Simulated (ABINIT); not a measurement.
# Excitons of GaAs (F-43m): kernels and approximations, part 3 of 4

Aim: the absorption spectrum of GaAs (F-43m) with electron-hole interaction, and what each part of the kernel does.

ABINIT 10.8.3; PBE and many-body steps on it, plane waves. Known limits of the many-body steps: not at the basis limit; screening runs away on this mesh; no spin-orbit coupling; coarse k mesh; bindings not settled in the k mesh.

So far. Step 8 (k mesh (6×6×6)): The lowest state lies at 1.123 eV, 0.010 eV under the direct gap. Step 9 (Empty states on the mesh, 8×8×8 mesh, 34 bands): On this mesh the gap is 0.508 eV.

## 10. k mesh (8×8×8)

This step: Bethe-Salpeter equation on PBE with a scissors shift, plane waves, norm-conserving pseudopotentials.

The input, run.abi:

```
acell 3*1.0 Angstrom
rprim 
  0.000000000000 2.826850000000 2.826850000000
  2.826850000000 0.000000000000 2.826850000000
  2.826850000000 2.826850000000 0.000000000000
ntypat 2
znucl 31 33
natom 2
typat 1 2
xred 
  0.000000000000 0.000000000000 0.000000000000
  0.250000000000 0.250000000000 0.250000000000
pp_dirpath "pseudos"
pseudos "Ga.upf, As.upf"
ecut 45
ngkpt 8 8 8
nshiftk 1
shiftk 0 0 0
kptopt 1
chksymbreak 0
istwfk *1
occopt 1
irdwfk 1
optdriver 99
bs_calctype 1
mbpt_sciss 0.625 eV
bs_loband 20
nband 23
bs_exchange_term 1
bs_coulomb_term 21
bs_coupling 0
bs_algorithm 1
bs_freq_mesh 0 4 0.05 eV
zcut 0.1 eV
ecuteps 3
ecutwfn 22.5
inclvkb 2
mdf_epsinf 140.68
irdden 1
indata_prefix "in"
outdata_prefix "out"
tmpdata_prefix "tmp"
```

Command:

```
$ OMP_NUM_THREADS=1 mpirun -n 4 abinit run.abi > log
```

Numbers of over 12 decimals in the logs are rounded to 6 here.

Log:

```text
.Version 10.8.3 of ABINIT. v10.8.2 released Aug 2026.

 Symmetries : space group F-4 3 m (#216); Bravais cF (face-center cubic)
[... echo of the input left out ...]
== DATASET  1 ==================================================================
-   mpi_nproc: 4, omp_nthreads: 1 (-1 if OMP is not activated)

--- !DatasetInfo
iteration_state: {dtset: 1, }
dimensions: {natom: 2, nkpt: 29, mband: 23, nsppol: 1, nspinor: 1, nspden: 1, mpw: 1588, }
cutoff_energies: {ecut:  22.5, pawecutdg:  -1.0, }
[...]
Writing KS-RPA macroscopic dielectric function without local fields to file: out_RPA_NLF_MDF
 Writing GW-RPA macroscopic dielectric function without local fields to file: out_GW_NLF_MDF
 Writing EXC Macroscopic dielectric function to file: out_EXC_MDF

== END DATASET(S) ==============================================================
================================================================================

 -outvars: echo values of variables after computation  --------
           etotal      0.0000000000E+00
            nband          23
             nkpt          29
          spgroup         216
 [... the other variables as echoed above ...]

 Calculation completed.
```

It took 84 s on 4 MPI ranks of Arm Neoverse V1, shared host; peak memory 0.87 GiB.

Numbers from this step:

```yaml
direct_gap_of_the_transition_levels: 1.133 eV
transitions_in_the_window: 1536
first_strong_exciton_over_a_fiftieth_of_the_strongest_listed: 1.124 eV
lowest_state: 1.124 eV
binding_of_the_lowest_state_below_the_direct_gap: 0.008650 eV
coulomb_term_of_one_mesh_cell: 0.01020 eV
```

The binding is 0.85 times the screened Coulomb term of one mesh cell (0.01 eV), so it is not shown settled.

The lowest state lies at 1.124 eV, 0.009 eV under the direct gap.

The ε₂ has structure finer than the step of the table below, so its rows give means over 0.25 eV, whole bins alone (the curve runs from 0 to 3.95 eV). Peaks (eV: height): BSE 1.100: 40.0, 2.450: 19.8, 2.750: 36.9, 3.650: 17.0; no electron-hole interaction 1.150: 40.7, 2.750: 35.5, 3.650: 16.6; Kohn-Sham, no shift 0.500: 41.3, 2.150: 34.8, 3.050: 16.1, 3.700: 22.2.

Mean over the three Cartesian directions of q; broadening 0.1 eV; transition window only. Limits: finite bands, cutoff and mesh; no spin-orbit coupling; exciton not shown settled in the k mesh. The ε₂ by photon energy; means over each step:

| photon energy (eV) | BSE | no electron-hole interaction | Kohn-Sham, no shift |
| --- | --- | --- | --- |
| 0.25 | 0.377 | 0.365 | 6.14 |
| 0.50 | 1.04 | 0.996 | 29.0 |
| 0.75 | 3.20 | 3.02 | 7.76 |
| 1.00 | 20.2 | 18.9 | 2.16 |
| 1.25 | 20.2 | 21.0 | 1.68 |
| 1.50 | 3.59 | 3.69 | 2.95 |
| 1.75 | 1.89 | 1.86 | 12.3 |
| 2.00 | 2.22 | 2.11 | 20.5 |
| 2.25 | 6.76 | 6.03 | 19.1 |
| 2.50 | 17.0 | 16.0 | 9.06 |
| 2.75 | 27.0 | 26.2 | 6.39 |
| 3.00 | 9.70 | 9.81 | 12.6 |
| 3.25 | 8.51 | 8.48 | 12.9 |
| 3.50 | 9.14 | 8.41 | 15.4 |
| 3.75 | 13.5 | 13.4 | 17.8 |

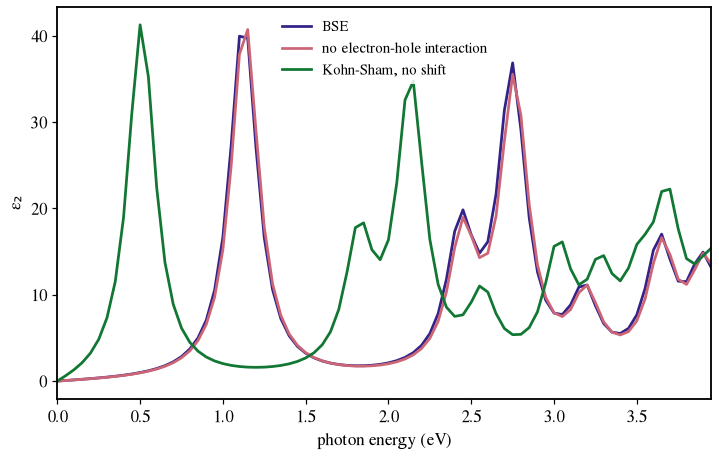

ε₂ against photon energy.

The window of bands is narrower than in the first exciton run, so this row is not like for like with it.

## 11. Empty states on the mesh, 10×10×10 mesh, 34 bands

This step: DFT, PBE, plane waves, norm-conserving pseudopotentials.

The input, run.abi:

```
acell 3*1.0 Angstrom
rprim 
  0.000000000000 2.826850000000 2.826850000000
  2.826850000000 0.000000000000 2.826850000000
  2.826850000000 2.826850000000 0.000000000000
ntypat 2
znucl 31 33
natom 2
typat 1 2
xred 
  0.000000000000 0.000000000000 0.000000000000
  0.250000000000 0.250000000000 0.250000000000
pp_dirpath "pseudos"
pseudos "Ga.upf, As.upf"
ecut 45
ngkpt 10 10 10
nshiftk 1
shiftk 0 0 0
kptopt 1
chksymbreak 0
iscf -2
irdden 1
istwfk *1
nband 34
nbdbuf 4
tolwfr 1e-09
nstep 60
prtvol 0
indata_prefix "in"
outdata_prefix "out"
tmpdata_prefix "tmp"
```

Log:

```text
.Version 10.8.3 of ABINIT. v10.8.2 released Aug 2026.

 Symmetries : space group F-4 3 m (#216); Bravais cF (face-center cubic)
[... echo of the input left out ...]
== DATASET  1 ==================================================================
-   mpi_nproc: 4, omp_nthreads: 1 (-1 if OMP is not activated)

--- !DatasetInfo
iteration_state: {dtset: 1, }
dimensions: {natom: 2, nkpt: 47, mband: 34, nsppol: 1, nspinor: 1, nspden: 1, mpw: 4477, }
cutoff_energies: {ecut:  45.0, pawecutdg:  -1.0, }
[...]
-0.33402   -0.33402   -0.25960    0.20824    0.20824    0.20824    0.22690    0.34556
   0.34556    0.34556    0.48736    0.58188    0.58188    0.63342    0.63342    0.63342
   0.74324    1.15301
 prteigrs : prtvol=0 or 1, do not print more k-points.

== END DATASET(S) ==============================================================
================================================================================

 -outvars: echo values of variables after computation  --------
            nband          34
             nkpt          47
          spgroup         216
 [... the other variables as echoed above ...]

 Calculation completed.
```

Run time: 32 s. Hardware: 4 MPI ranks; peak memory 0.37 GiB; 2.1 min of CPU time.

Numbers from this step:

```yaml
gap: 0.5078 eV
k_of_the_valence_top: 0, 0, 0
k_of_the_conduction_bottom: 0, 0, 0
least_direct_gap: 0.5078 eV
k_points_computed: 47
lowest_point_of_the_top_converged_band_above_the_valence_top: 11.06 eV
```

On this mesh the gap is 0.508 eV.

## 12. k mesh (10×10×10)

This step: Bethe-Salpeter equation on PBE with a scissors shift, plane waves, norm-conserving pseudopotentials.

Changes to run.abi since step 11:

```diff
@@ -20,10 +20,21 @@
 chksymbreak 0
-iscf -2
+istwfk *1
+occopt 1
+irdwfk 1
+optdriver 99
+bs_calctype 1
+mbpt_sciss 0.625 eV
+bs_loband 20
+nband 23
+bs_exchange_term 1
+bs_coulomb_term 21
+bs_coupling 0
+bs_algorithm 1
+bs_freq_mesh 0 4 0.05 eV
+zcut 0.1 eV
+ecuteps 3
+ecutwfn 22.5
+inclvkb 2
+mdf_epsinf 140.68
 irdden 1
-istwfk *1
-nband 34
-nbdbuf 4
-tolwfr 1e-09
-nstep 60
-prtvol 0
 indata_prefix "in"
```

Log:

```text
.Version 10.8.3 of ABINIT. v10.8.2 released Aug 2026.

 Symmetries : space group F-4 3 m (#216); Bravais cF (face-center cubic)
[... echo of the input left out ...]
== DATASET  1 ==================================================================
-   mpi_nproc: 4, omp_nthreads: 1 (-1 if OMP is not activated)

--- !DatasetInfo
iteration_state: {dtset: 1, }
dimensions: {natom: 2, nkpt: 47, mband: 23, nsppol: 1, nspinor: 1, nspden: 1, mpw: 1588, }
cutoff_energies: {ecut:  22.5, pawecutdg:  -1.0, }
[...]
Writing KS-RPA macroscopic dielectric function without local fields to file: out_RPA_NLF_MDF
 Writing GW-RPA macroscopic dielectric function without local fields to file: out_GW_NLF_MDF
 Writing EXC Macroscopic dielectric function to file: out_EXC_MDF

== END DATASET(S) ==============================================================
================================================================================

 -outvars: echo values of variables after computation  --------
           etotal      0.0000000000E+00
            nband          23
             nkpt          47
          spgroup         216
 [... the other variables as echoed above ...]

 Calculation completed.
```

It took 5.9 min on 4 MPI ranks; peak memory 1.3 GiB.

Numbers from this step:

```
direct gap of the transition levels                            : 1.133 eV
transitions in the window                                      : 3000
first strong exciton (over a fiftieth of the strongest listed) : 1.125 eV
lowest state                                                   : 1.125 eV
binding of the lowest state below the direct gap               : 0.007490 eV
Coulomb term of one mesh cell                                  : 0.008162 eV
```

The binding is 0.92 times the screened Coulomb term of one mesh cell (0.01 eV), so it is not shown settled.

The lowest state lies at 1.125 eV, 0.007 eV under the direct gap.

The ε₂ has structure finer than the step of the table below, so its rows give means over 0.25 eV, whole bins alone (the curve runs from 0 to 3.95 eV). Peaks (eV: height): BSE 1.150: 20.6, 2.250: 11.1, 2.750: 27.4, 3.850: 14.6; no electron-hole interaction 1.150: 21.0, 2.250: 10.6, 2.750: 26.2; Kohn-Sham, no shift 0.500: 21.2, 1.650: 10.3, 2.150: 25.9, 3.250: 14.3.

Mean over the three Cartesian directions of q; broadening 0.1 eV; transition window only. Limits: finite bands, cutoff and mesh; no spin-orbit coupling; exciton not shown settled in the k mesh. ε₂ against photon energy; means over each step:

| photon energy (eV) | BSE | no electron-hole interaction | Kohn-Sham, no shift |
| --- | --- | --- | --- |
| 0.25 | 0.210 | 0.203 | 3.18 |
| 0.50 | 0.565 | 0.545 | 14.9 |
| 0.75 | 1.69 | 1.60 | 4.11 |
| 1.00 | 10.4 | 9.77 | 1.36 |
| 1.25 | 10.5 | 10.9 | 1.51 |
| 1.50 | 2.07 | 2.10 | 5.29 |
| 1.75 | 1.40 | 1.36 | 6.99 |
| 2.00 | 2.71 | 2.50 | 13.9 |
| 2.25 | 8.35 | 7.98 | 16.5 |
| 2.50 | 7.65 | 7.02 | 8.09 |
| 2.75 | 21.5 | 20.6 | 11.3 |
| 3.00 | 9.34 | 9.39 | 11.6 |
| 3.25 | 10.5 | 10.00 | 13.6 |
| 3.50 | 11.7 | 11.4 | 10.5 |
| 3.75 | 13.1 | 12.7 | 13.1 |

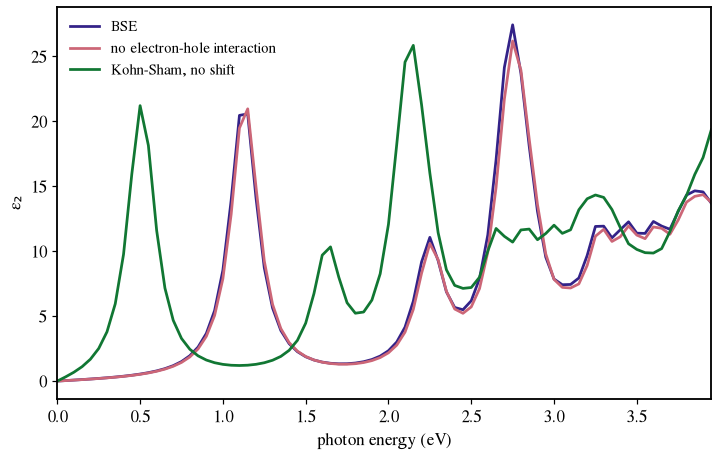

ε₂, plotted against photon energy.

The window of bands is narrower than in the first exciton run, so this row is not like for like with it.

## 13. Empty states on the mesh, 12×12×12 mesh, 34 bands

This step: DFT, PBE, plane waves, norm-conserving pseudopotentials.

The input, run.abi:

```
acell 3*1.0 Angstrom
rprim 
  0.000000000000 2.826850000000 2.826850000000
  2.826850000000 0.000000000000 2.826850000000
  2.826850000000 2.826850000000 0.000000000000
ntypat 2
znucl 31 33
natom 2
typat 1 2
xred 
  0.000000000000 0.000000000000 0.000000000000
  0.250000000000 0.250000000000 0.250000000000
pp_dirpath "pseudos"
pseudos "Ga.upf, As.upf"
ecut 45
ngkpt 12 12 12
nshiftk 1
shiftk 0 0 0
kptopt 1
chksymbreak 0
iscf -2
irdden 1
istwfk *1
nband 34
nbdbuf 4
tolwfr 1e-09
nstep 60
prtvol 0
indata_prefix "in"
outdata_prefix "out"
tmpdata_prefix "tmp"
```

Log:

```text
.Version 10.8.3 of ABINIT. v10.8.2 released Aug 2026.

 Symmetries : space group F-4 3 m (#216); Bravais cF (face-center cubic)
[... echo of the input left out ...]
== DATASET  1 ==================================================================
-   mpi_nproc: 4, omp_nthreads: 1 (-1 if OMP is not activated)

--- !DatasetInfo
iteration_state: {dtset: 1, }
dimensions: {natom: 2, nkpt: 72, mband: 34, nsppol: 1, nspinor: 1, nspden: 1, mpw: 4477, }
cutoff_energies: {ecut:  45.0, pawecutdg:  -1.0, }
[...]
-0.33402   -0.33402   -0.25960    0.20824    0.20824    0.20824    0.22690    0.34556
   0.34556    0.34556    0.48736    0.58188    0.58188    0.63342    0.63342    0.63342
   0.74324    1.15301
 prteigrs : prtvol=0 or 1, do not print more k-points.

== END DATASET(S) ==============================================================
================================================================================

 -outvars: echo values of variables after computation  --------
            nband          34
             nkpt          72
          spgroup         216
 [... the other variables as echoed above ...]

 Calculation completed.
```

It took 46 s on 4 MPI ranks; peak memory 0.43 GiB; 3.1 min of CPU time.

This step gave:

| Quantity | Value |
| --- | --- |
| gap | 0.5078 eV |
| k of the valence top | 0, 0, 0 |
| k of the conduction bottom | 0, 0, 0 |
| least direct gap | 0.5078 eV |
| k points computed | 72 |
| lowest point of the top converged band, above the valence top | 10.84 eV |

On this mesh the gap is 0.508 eV.

## 14. k mesh (12×12×12)

This step: Bethe-Salpeter equation on PBE with a scissors shift, plane waves, norm-conserving pseudopotentials.

Changes to run.abi since step 13:

```diff
@@ -20,10 +20,21 @@
 chksymbreak 0
-iscf -2
+istwfk *1
+occopt 1
+irdwfk 1
+optdriver 99
+bs_calctype 1
+mbpt_sciss 0.625 eV
+bs_loband 20
+nband 23
+bs_exchange_term 1
+bs_coulomb_term 21
+bs_coupling 0
+bs_algorithm 1
+bs_freq_mesh 0 4 0.05 eV
+zcut 0.1 eV
+ecuteps 3
+ecutwfn 22.5
+inclvkb 2
+mdf_epsinf 140.68
 irdden 1
-istwfk *1
-nband 34
-nbdbuf 4
-tolwfr 1e-09
-nstep 60
-prtvol 0
 indata_prefix "in"
```

Log:

```text
.Version 10.8.3 of ABINIT. v10.8.2 released Aug 2026.

 Symmetries : space group F-4 3 m (#216); Bravais cF (face-center cubic)
[... echo of the input left out ...]
== DATASET  1 ==================================================================
-   mpi_nproc: 4, omp_nthreads: 1 (-1 if OMP is not activated)

--- !DatasetInfo
iteration_state: {dtset: 1, }
dimensions: {natom: 2, nkpt: 72, mband: 23, nsppol: 1, nspinor: 1, nspden: 1, mpw: 1588, }
cutoff_energies: {ecut:  22.5, pawecutdg:  -1.0, }
[...]
Writing KS-RPA macroscopic dielectric function without local fields to file: out_RPA_NLF_MDF
 Writing GW-RPA macroscopic dielectric function without local fields to file: out_GW_NLF_MDF
 Writing EXC Macroscopic dielectric function to file: out_EXC_MDF

== END DATASET(S) ==============================================================
================================================================================

 -outvars: echo values of variables after computation  --------
           etotal      0.0000000000E+00
            nband          23
             nkpt          72
          spgroup         216
 [... the other variables as echoed above ...]

 Calculation completed.
```

Wall time 21 min (4 MPI ranks); peak memory 2.3 GiB.

This step gave:

```
direct gap of the transition levels                            : 1.133 eV
transitions in the window                                      : 5184
first strong exciton (over a fiftieth of the strongest listed) : 1.126 eV
lowest state                                                   : 1.126 eV
binding of the lowest state below the direct gap               : 0.006510 eV
Coulomb term of one mesh cell                                  : 0.006802 eV
```

The binding is 0.96 times the screened Coulomb term of one mesh cell (0.01 eV), so it is not shown settled.

The lowest state lies at 1.126 eV, 0.007 eV under the direct gap.

The ε₂ has structure finer than the step of the table below, so its rows give means over 0.25 eV, whole bins alone (the curve runs from 0 to 3.95 eV). Peaks (eV: height): BSE 1.150: 12.1, 2.100: 7.34, 2.750: 20.1, 3.700: 14.0; no electron-hole interaction 1.150: 12.2, 2.100: 7.19, 2.750: 19.4, 3.700: 13.7; Kohn-Sham, no shift 0.500: 12.3, 1.450: 7.02, 2.100: 18.9, 3.050: 13.5, 3.800: 18.9.

Mean over the three Cartesian directions of q; broadening 0.1 eV; transition window only. Limits: finite bands, cutoff and mesh; no spin-orbit coupling; exciton not shown settled in the k mesh. ε₂ against photon energy; means over each step:

| photon energy (eV) | BSE | no electron-hole interaction | Kohn-Sham, no shift |
| --- | --- | --- | --- |
| 0.25 | 0.137 | 0.133 | 1.87 |
| 0.50 | 0.358 | 0.347 | 8.71 |
| 0.75 | 1.02 | 0.980 | 2.52 |
| 1.00 | 6.04 | 5.73 | 1.09 |
| 1.25 | 6.26 | 6.43 | 2.15 |
| 1.50 | 1.43 | 1.43 | 5.33 |
| 1.75 | 1.40 | 1.33 | 3.76 |
| 2.00 | 4.76 | 4.47 | 13.4 |
| 2.25 | 4.02 | 3.95 | 12.2 |
| 2.50 | 7.92 | 7.16 | 10.7 |
| 2.75 | 16.6 | 16.0 | 12.1 |
| 3.00 | 10.3 | 9.89 | 12.6 |
| 3.25 | 12.0 | 11.5 | 10.1 |
| 3.50 | 12.8 | 12.3 | 12.3 |
| 3.75 | 12.1 | 11.8 | 17.2 |

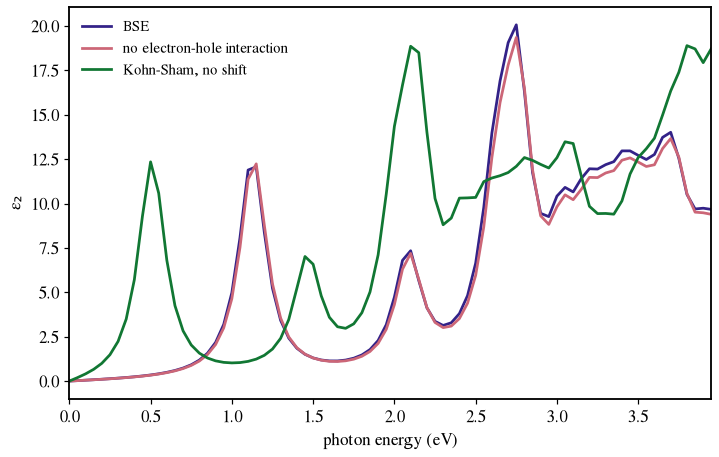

ε₂, plotted against photon energy.

The window of bands is narrower than in the first exciton run, so this row is not like for like with it.

## 15. Triplet (no exchange term)

Changes to run.abi since step 14:

```diff
@@ -15,3 +15,3 @@
 ecut 45
-ngkpt 12 12 12
+ngkpt 4 4 4
 nshiftk 1
@@ -27,5 +27,5 @@
 bs_loband 20
-nband 23
-bs_exchange_term 1
-bs_coulomb_term 21
+nband 24
+bs_exchange_term 0
+bs_coulomb_term 11
 bs_coupling 0
@@ -37,4 +37,3 @@
 inclvkb 2
-mdf_epsinf 140.68
-irdden 1
+irdscr 1
 indata_prefix "in"
```

Log:

```text
.Version 10.8.3 of ABINIT. v10.8.2 released Aug 2026.

 Symmetries : space group F-4 3 m (#216); Bravais cF (face-center cubic)
[... echo of the input left out ...]
== DATASET  1 ==================================================================
-   mpi_nproc: 4, omp_nthreads: 1 (-1 if OMP is not activated)

--- !DatasetInfo
iteration_state: {dtset: 1, }
dimensions: {natom: 2, nkpt: 8, mband: 24, nsppol: 1, nspinor: 1, nspden: 1, mpw: 1588, }
cutoff_energies: {ecut:  22.5, pawecutdg:  -1.0, }
[...]
Writing KS-RPA macroscopic dielectric function without local fields to file: out_RPA_NLF_MDF
 Writing GW-RPA macroscopic dielectric function without local fields to file: out_GW_NLF_MDF
 Writing EXC Macroscopic dielectric function to file: out_EXC_MDF

== END DATASET(S) ==============================================================
================================================================================

 -outvars: echo values of variables after computation  --------
           etotal      0.0000000000E+00
            nband          24
             nkpt           8
          spgroup         216
 [... the other variables as echoed above ...]

 Calculation completed.
```

Wall time 7.5 s (4 MPI ranks); peak memory 0.39 GiB; 30 s of CPU time.

The lowest triplet lies at 1.099 eV; without spin-orbit coupling triplets are dark, so no spectrum is read.

(Continued in part 4 of 4.)

[Paths, hosts, dates, memory and timing lines, banners, echoed tables and standing remarks are left out of the program output.]

[Logs are printed without paths, hosts, clocks, repeated set-up lines and the standing remarks that a program may print on its own settings, such as how far it seeks lower states.]

[Runs of the session that timed out or met a known fault of the program may be left out.]

[Hosts, paths, dates, database ids (printed as entryN), source tags and the programs' standing remarks are cut or masked in the printed files.]

[G0W0 gaps are taken among the corrected bands and points alone; a level outside them can change the order at an edge.]

[Where the unnamed code stands beside ABINIT at settings called matched, ABINIT's density can come from a denser mesh and the files from another edition; pairs whose starting gaps differed by over 0.03 eV were left out, so agreement reads better than it is.]
